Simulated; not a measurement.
# Fe₃RhN: which moments are parallel?

Fe₃RhN in the cubic space group Pm3̄m. Collinear spins, PBEsol. Red arrows stand for moments up, blue ones for moments down; the arrows' direction in space is only a way to draw them. Other atoms are drawn small. Thin lines mark a cell that repeats in the calculation.

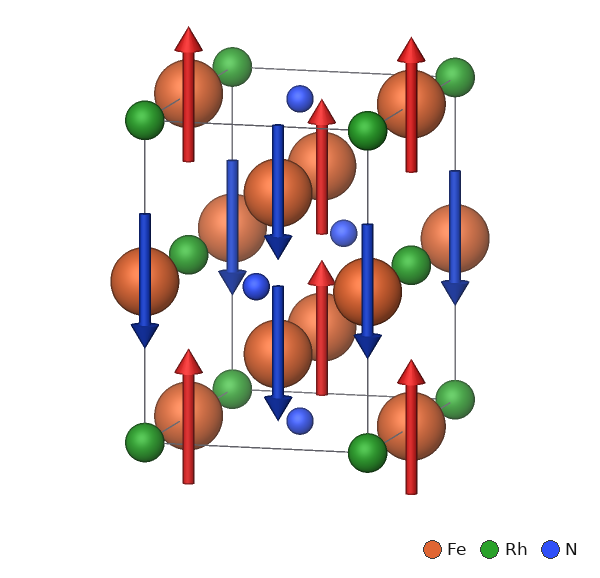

The Fe atoms carry 1.99 to 2.07 μB each, as the program attributes them to the atoms. Counted once each, as many moments point up as down, so the order is antiferromagnetic; the picture shows some atoms more than once. Seen from any one Fe atom, of the 8 Fe at 2.71 Å, 4 are parallel and 4 antiparallel; of the 6 Fe at 3.84 Å, 2 are parallel and 4 antiparallel; of the 16 Fe at 4.70 Å, 8 are parallel and 8 antiparallel. Whether this order is the lowest in energy takes runs of other orders to tell.

Run time: 67 s on 4 threads of Arm Neoverse V1, shared host (SCF, PBEsol, spin-polarised, Fe3RhN, 10 atoms, k-mesh 10×5×10, cutoff 420 eV).
